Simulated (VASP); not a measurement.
# SmS: which moments are parallel?

SmS (space group Fm3̄m, No. 225). Collinear spins, PBE+U in VASP. Red arrows stand for moments up, blue ones for moments down; the arrows' direction in space is only a way to draw them. Other atoms are drawn small. Thin lines mark a cell that repeats in the calculation.

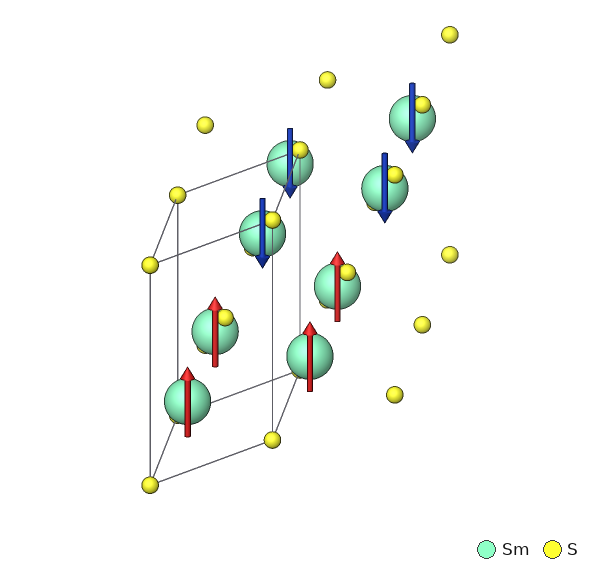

The Sm atoms carry 5.34 μB each, as VASP attributes them to the atoms. Counted once each, as many moments point up as down, so the order is antiferromagnetic; the picture shows some atoms more than once. Seen from any one Sm atom, of the 12 Sm at 4.16 Å, 6 are parallel and 6 antiparallel; all six Sm at 5.88 Å are antiparallel. Whether this order is the lowest in energy takes runs of other orders to tell.

The run (VASP, SCF, PBE+U, spin-polarised, SmS, 4 atoms, k-mesh 8×8×4, cutoff 410 eV) took 2.6 min on 4 MPI ranks of AMD EPYC 9R45 (Zen 5), shared host.
